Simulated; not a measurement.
# Sr2MgMoO6 (I4/m): Ga_Mg, q = +1, part 2 of 2

One charge state (+1) of a substitutional impurity in Sr2MgMoO6 (I4/m), run in a cell of 40 host atoms with 1 Mg taken out and 1 Ga put in.

Plane-wave PAW DFT, LDA; relaxation and single points of a defect supercell at fixed charge in a uniform background.

So far: Set-up; Geometry, LDA.

## 2. Geometry, LDA (continued)

Level of this step: plane-wave PAW DFT, LDA; relaxation of all atoms of a defect supercell at fixed charge in a uniform background; PAW set soft_1.

Relaxation path:

```tsv
step	energy less that of the first step (eV)	largest force component (eV/Å)
1	0.0000	2.6775
2	-0.6442	1.2667
3	-0.8440	0.4088
4	-1.0219	0.0777
5	-1.0237	0.0046
```

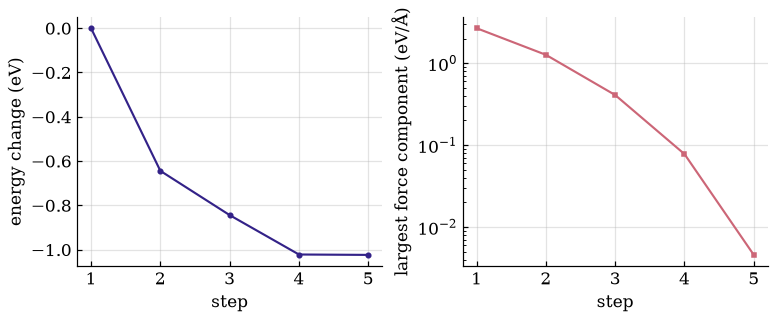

Energy and largest force along the relaxation.

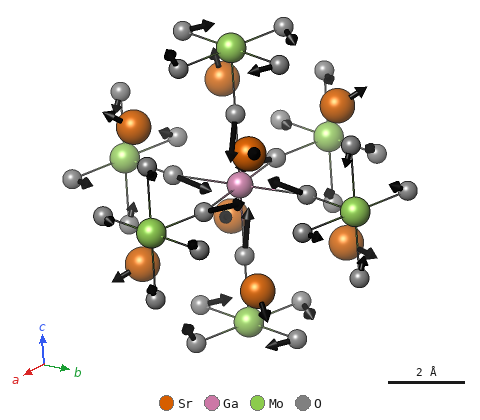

Displacements in the relaxation from the typed sites near the centre, exaggerated, the mean shift taken out; the longest in the cell stands for 0.05 Å.

The atoms that moved most (Å, from the sites as typed, ahead of the random displacement, the mean shift of all atoms taken out):

```tsv
atom	dx	dy	dz	length
O29	0.043	0.032	0.007	0.054
O28	-0.043	-0.032	-0.008	0.054
O34	0.032	-0.043	0.002	0.054
O39	-0.032	0.044	-0.003	0.054
O20	0.008	0.003	-0.047	0.048
O24	-0.007	-0.004	0.047	0.048
O31	0.006	-0.029	0.008	0.031
O26	-0.006	0.028	-0.007	0.030
```

The relaxed structure:

```xyz
40
Lattice="5.4677 5.4677 0.0000 -5.4677 5.4677 0.0000 0.0000 0.0000 7.8701" Properties=species:S:1:pos:R:3 pbc="T T T"
Sr    0.0027    2.7147    1.9642
Sr   -2.7551    5.4666    5.9183
Sr    2.7546    5.4720    5.9228
Sr   -0.0037    8.2244    1.9575
Sr    0.0022    2.7145    5.9240
Sr   -2.7555    5.4665    1.9582
Sr    2.7553    5.4734    1.9641
Sr   -0.0034    8.2249    5.9167
Mg   -0.0003    0.0020    3.9407
Mg   -2.7344    2.7358    0.0059
Mg    2.7334    2.7354    0.0056
Ga   -0.0001    5.4695    3.9406
Mo   -0.0005    0.0019    0.0057
Mo   -2.7342    2.7360    3.9410
Mo    2.7333    2.7353    3.9405
Mo   -0.0001    5.4694    0.0057
O    -0.0083   -0.0035    5.9698
O    -2.7302    2.7413    2.0499
O     2.7277    2.7262    2.0495
O     0.0075    5.4729    5.9230
O     0.0074    0.0074    1.9119
O    -2.7397    2.7299    5.8320
O     2.7396    2.7427    5.8316
O    -0.0076    5.4656    1.9580
O     1.1964    1.6499    3.9502
O    -1.5584    4.4054   -0.0012
O     3.9043    4.3916    0.0151
O     1.1382    7.0789    3.9330
O    -1.1391    3.8603    3.9481
O    -3.9052    6.5470   -0.0033
O     1.5578    6.5330    0.0134
O    -1.1988    9.2907    3.9313
O     1.0634    3.9110    0.0067
O    -1.6093    6.6082    3.9428
O     3.8204    6.6678    3.9398
O     1.0771    9.3741    0.0051
O    -1.0783    1.5647    0.0067
O    -3.8205    4.2725    3.9425
O     1.6092    4.3310    3.9375
O    -1.0642    7.0272    0.0036
```

The largest force component ends at 0.0046 eV/Å, within the tolerance of 0.03 eV/Å. The energy fell by 1.02 eV, counted from the randomly displaced start.

Neighbours of Ga12 at the end:

```tsv
atom	distance (Å)
O28	1.971
O39	1.971
O34	1.971
O29	1.971
O20	1.982
O24	1.983
Sr1	3.390
Sr8	3.391
Sr7	3.391
Sr2	3.391
Sr3	3.394
Sr4	3.394
Sr6	3.394
Sr5	3.395
```

## 3. Levels and charges at this geometry

The relaxed structure is kept and the sampling changed to a 2×2×2 shifted mesh. This run also reports how far each state near the gap is spread.

The sampling is now a 2×2×2 shifted mesh.

Contents of qp1.point/input.yaml:

```yaml
crystal:
  checkpoint: "../qp1.relax.run"
  host: checkpoint
total_charge: 1
basis:
  ecutwfc: 420
  xc_grid: 2
hamiltonian:
  xc: lda
  pseudopotentials: { kind: paw, paw: { folder: soft_1 }, xc_functional: pbe }
kpoints:
  mp_grid: { grid: [2, 2, 2], shift: [0.5, 0.5, 0.5] }
scf:
  occupations: { method: fermi_dirac, width: 0.01 }
  max_iter: 80
output:
  forces: true
  eigenvalues: true
  charged_corrections:
    epsilon: [4.87, 4.87, 4.93]
    static_epsilon: [22.91, 22.91, 19.23]
    defect_position: [0.5, 0.5, 0.5]
  eigenstates: { localisation: true }
  populations: true
  band_densities: [{ bands: [v1, v1] }, { bands: [c1, c1] }]
  write_density: true
  write_potential: true
  volumetric_format: npy
checkpoint:
  write: "../qp1.point.run"
  compress: false
  write_wavefunctions: false
  write_every: 100000
```

Started as:

```bash
dft run input.yaml --threads 4 --pin off --max-ram 15073MiB --backend cpu --events-out ev --progress --plain --runs-dir out
```

Numbers of over 12 decimals in the logs are rounded to 6 here.

Output:

```text
[...]
crystal.checkpoint: the structure is that of <dir>, a `relax` run, at its step 5: its result, under lda at a charge of 1 e; 40 atoms read, 0 with a starting moment; no density is read with it (checkpoint.read); crystal.structure_sha256 for this input is
[...]
Crystal: 40 atoms, lattice volume = 470.555 Å³
Basis set: ecut = 420 eV, 9167 PW (Γ), exchange–correlation on 108×108×108 points (8 copies of the dense FFT grid, shifted against one another)
Bands: 201, of which v1, the nominal top of the filled ones, is band 161 counted from 1 (160 counted from 0)
Symmetry: 1 space group operations
[...]
k-points: 4 of 8 (time reversal used)
[...]
SCF iter   1: F=—  HF=-69753.273462 eV  |F-HF|=—  |Δ(HF+E_count)|=         —  Δρ=1.06e-1  dr2=1.04e2  ethr=3.10e-3  ⟨swp⟩=8.5  Hψ=4266  notcnv=0  defer=68
[...]
SCF iter  10: F=-69724.795887 eV  HF=-69724.795887 eV  |F-HF|=3.92e-8  |Δ(HF+E_count)|=   1.92e-7  Δρ=2.96e-6  dr2=5.19e-8  ethr=3.11e-11  ⟨swp⟩=21.8  Hψ=7683  notcnv=0
SCF 1 converged in 10 iterations: F = -69724.795887 eV  dr2 = 5.19e-8
[...]
SCF converged after 10 iterations
Free energy (F): -69724.795887 eV
[...]
Internal energy: -69724.795887 eV  (E = F + TS)
E sigma→0 (E₀):  -69724.795887 eV
Fermi energy:    10.655375 eV
[...]
--- Forces (eV/Å), atoms counted from 1 ---
  atom   1  Sr     0.00276144     0.01235174     0.01997520
  atom   2  Sr     0.01302262    -0.00451260    -0.02036330
  [... 3 atoms left out ...]
  atom   6  Sr     0.01349972    -0.00311113     0.02105297
  atom   7  Sr    -0.01420888     0.00154893     0.01889797
  [... 4 atoms left out ...]
  atom  12  Ga     0.00079966    -0.00057151     0.00002854
  [... 7 atoms left out ...]
  atom  20  O     -0.00524059    -0.00146265     0.23682650
  [... 3 atoms left out ...]
  atom  24  O      0.00317228     0.00176451    -0.23582990
  [... 3 atoms left out ...]
  atom  28  O      0.24490568     0.09086502     0.00499154
  atom  29  O     -0.24480601    -0.08936666    -0.00275084
  [... 4 atoms left out ...]
  atom  34  O     -0.09211547     0.24478922     0.00024822
  [... 4 atoms left out ...]
  atom  39  O      0.08851031    -0.24581525     0.00287140
  [... 1 atom left out ...]
  max |Σ_I F_I| component: 8.09e-7 eV/Å
[...]
F Makov-Payne    = n/a  (the rows are of the electrons' constant alone; dft place-levels tells what screens the charge)
[...]
--- Band table (eV) ---
[...]
[... further k-points left out ...]
--- Löwdin populations: 40 sites ---
  site symbol       q [e]
     0     Sr      8.2518
     1     Sr      8.2516
  [... 3 atoms left out ...]
     5     Sr      8.2520
     6     Sr      8.2516
  [... 4 atoms left out ...]
    11     Ga     12.2684
  [... 7 atoms left out ...]
    19      O      6.7954
  [... 3 atoms left out ...]
    23      O      6.7951
  [... 3 atoms left out ...]
    27      O      6.7959
    28      O      6.7956
  [... 4 atoms left out ...]
    33      O      6.7956
  [... 4 atoms left out ...]
    38      O      6.7960
  [... 1 atom left out ...]
  spilling = 0.009333 (of n_electrons = 322.000000)
--- Band densities, each state counted as filled ---
  window                                       electrons  max residual (eV)  cut levels
  bands: [v1, v1]                               2.000000             1.6e-9           0
  bands: [c1, c1]                               2.000000             3.5e-4           0
```

Run time: 29 s. Hardware: 4 threads of Arm Neoverse V2, shared host; peak memory 2 GiB; 1.9 min of CPU time.

Reading the cycles: dr2 is the Hartree energy of the density residual (eV), the measure of convergence; HF is the Harris–Foulkes estimate of the energy, which meets the free energy F at convergence.

Under LDA at a 2×2×2 shifted mesh the largest force component on this structure is 0.25 eV/Å, so it isn't at rest in these settings.

From eigenstates.tsv, first k-point; energies on the run's zero. The participation number counts the atoms that a state is spread over, of 40; bands count from 0.

```tsv
spin	band	energy (eV)	occupation	participation	largest share on	share
both	155	9.114	2.00	20.6	O30	0.09
both	156	9.168	2.00	16.4	O20	0.10
both	157	9.207	2.00	14.7	O20	0.11
both	158	9.274	2.00	17.8	O36	0.10
both	159	9.305	2.00	10.9	O30	0.12
both	160	9.328	2.00	13.7	O36	0.12
both	161	11.982	0.00	8.3	Mo16	0.23
both	162	12.006	0.00	8.4	Mo16	0.25
both	163	12.068	0.00	6.8	Mo15	0.27
both	164	12.226	0.00	8.4	Mo13	0.23
both	165	12.273	0.00	8.4	Mo13	0.24
```

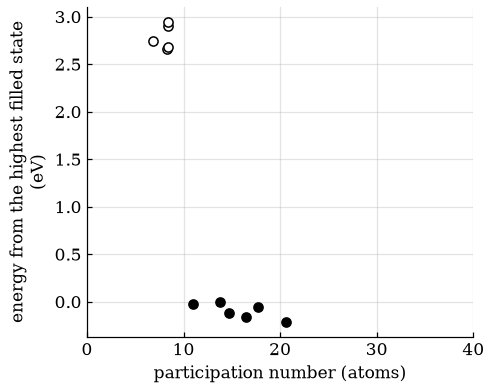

States next to the filling edge at the first k-point: energy against spread. Filled marks are occupied, open marks empty.

Under LDA at the first k-point of a 2×2×2 shifted mesh, the highest filled state is spread over 14 of 40 atoms, and the lowest empty one, 2.65 eV above it, is spread over 8 of 40 atoms.

Löwdin populations of the atoms near the centre, and their excess over far atoms of the same element, which can also hold differences between inequivalent host sites (the log counts sites from 0):

```tsv
atom	distance from the centre (Å)	electrons	excess
Ga12	0.01	12.268	-
O29	1.97	6.796	-0.123
O39	1.97	6.796	-0.123
O34	1.97	6.796	-0.123
O28	1.97	6.796	-0.123
O24	1.98	6.795	-0.124
O20	1.99	6.795	-0.124
Sr1	3.39	8.252	-
```

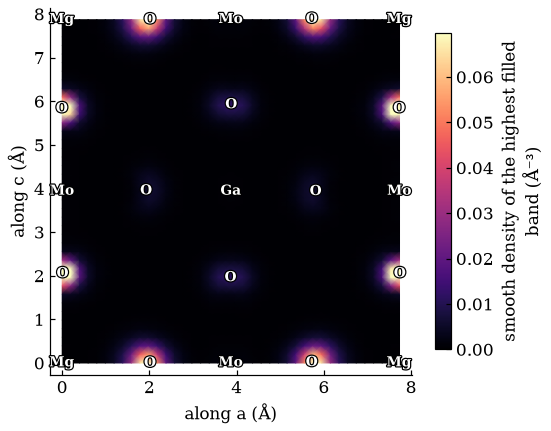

Smooth density of the highest filled band in the ac plane at fractional y = 0.500, through the centre, with atoms of Mg and Ga and Mo and O within 0.45 Å of it.

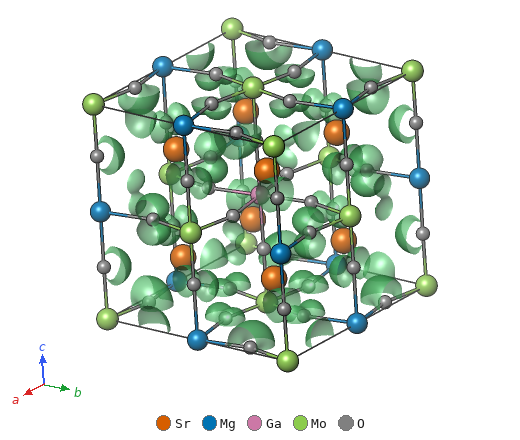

Surface of smooth density of the highest filled band = 0.014 Å⁻³, which holds about 70 % of the integral of its size.

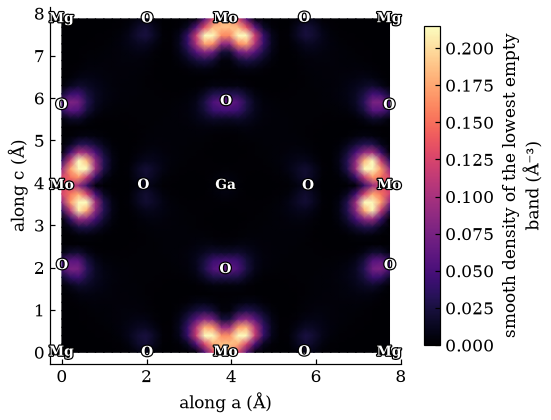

Smooth density of the lowest empty band in the ac plane at fractional y = 0.500, through the centre, with atoms of Mg and Ga and Mo and O within 0.45 Å of it.

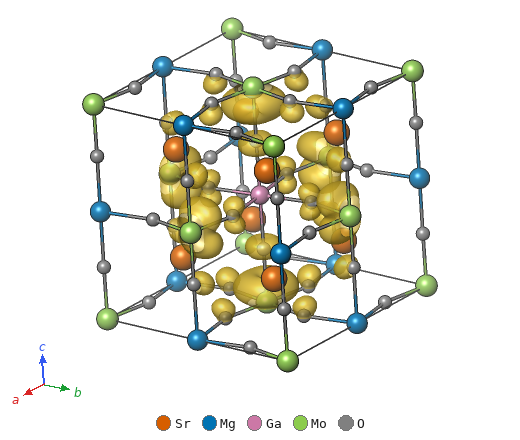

Surface of smooth density of the lowest empty band = 0.015 Å⁻³, which holds about 70 % of the integral of its size.

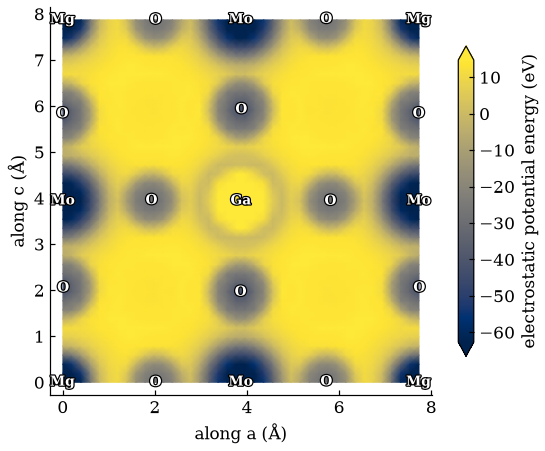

Electrostatic potential energy in the ac plane at fractional y = 0.500, through the centre, with atoms of Mg and Ga and Mo and O within 0.45 Å of it. With pseudopotentials it is smooth inside the atoms' cores, unlike the true potential.

## 4. A series in cutoff

Contents of qp1.s0/input.yaml:

```yaml
crystal:
  checkpoint: "../qp1.relax.run"
  host: checkpoint
total_charge: 1
basis:
  ecutwfc: 200
  xc_grid: 2
hamiltonian:
  xc: lda
  pseudopotentials: { kind: paw, paw: { folder: soft_1 }, xc_functional: pbe }
kpoints:
  mp_grid: { grid: [2, 2, 2], shift: [0.5, 0.5, 0.5] }
scf:
  occupations: { method: fermi_dirac, width: 0.01 }
  max_iter: 80
output:
  forces: true
  eigenvalues: true
  charged_corrections:
    epsilon: [4.87, 4.87, 4.93]
    static_epsilon: [22.91, 22.91, 19.23]
    defect_position: [0.5, 0.5, 0.5]
checkpoint:
  write: "../qp1.s0.run"
  compress: false
  write_wavefunctions: false
  write_every: 100000
```

Single points on the same structure, on Arm Neoverse V2, shared host:

```tsv
setting	threads	energy less the last (eV)	largest force (eV/Å)	SCF cycles	time	peak memory (GiB)
200	4	162.4596	2.215	10	9.6 s	0.89
380	4	0.6442	0.248	10	22 s	1.7
460	4	0.0342	0.245	10	29 s	2.1
520	4	0.0177	0.245	10	34 s	2.4
700	4	0.0082	0.245	10	55 s	3.5
800	4	0.0000	0.246	10	65 s	4.1
```

From the caveats of place-levels on the LDA run of this state at a 2×2×2 shifted mesh, each cut to its opening words:

- charge +1: it parts from the run at its places by a charge that spreads by about 2.6 Å along one vector (1.4 Å or more is wide), by its potential at epsilon [4.87, 4.87, [...]
- charge +1: its alignment with the host at atomic sites is doubtful: the mean over the far sites moves by -0.0978 eV from their farther parts to their nearer, more than [...]
- charge +1: its sublattices stand up to 0.0323 Å off the host's, which by the two runs' forces adds about -0.05 eV to its energy against the host's, and moves the band [...]

## 5. Summary of results

```yaml
charge: +1
total_moment: none, the run has no spin polarisation
energy_gained_in_the_first_finished_relaxation_of_this_state_as_set_up: 1.02 eV, from the randomly displaced start
largest_displacement_from_the_ideal_sites: 0.05 Å
neighbours_of_ga12: O 1.97, O 1.97, O 1.97, O 1.97, O 1.98, O 1.98 Å
move_of_ga12_off_its_site: 0.00 Å
highest_filled_state_at_the_first_k_point: spread over 14 of 40 atoms
lowest_empty_state_at_the_first_k_point: 2.65 eV above it, spread over 8 of 40 atoms
```

In words: At charge +1 the cell relaxes by 1.02 eV from its start (a figure that depends in part on that start) in its first finished relaxation; after the last one (LDA) atoms stand up to 0.05 Å from the ideal sites; at the first k-point the highest filled state is spread over 14 of 40 atoms and the lowest empty one lies 2.65 eV above it. place-levels (LDA) holds charge +1 at 0 μB, and puts (+1/0) at 2.37 eV (with band filling) above the valence top, with a gap of 2.37 eV. The energy fell by 1.024 eV from the randomly displaced start; against the sites as typed, O29 ends farthest off, by 0.05 Å, once the mean shift is taken out. Against a neutral run at the same places, place-levels reads the difference in charge as wide (2.64 Å where it is widest against the cell, wide from 1.36 Å); the carrier so read can be that of either run. Keep in mind: the images are only 7.7 Å apart; LDA makes the gap too small and tends to spread out bound carriers; force components of up to 0.25 eV/Å remain in a run at the final settings.

[Logs are printed without paths, hosts, clocks, repeated set-up lines and the standing remarks that a program may print on its own settings, such as how far it seeks lower states.]

[Hosts, paths, dates, database ids (printed as entryN), source tags and the programs' standing remarks are cut or masked in the printed files.]

[A defect's name tells the site on which it was built; relaxed atoms can leave that site.]

[For some hosts the program warned that the k-mesh of the response run may be too coarse for force constants and the static dielectric constant; such warnings are not shown here.]
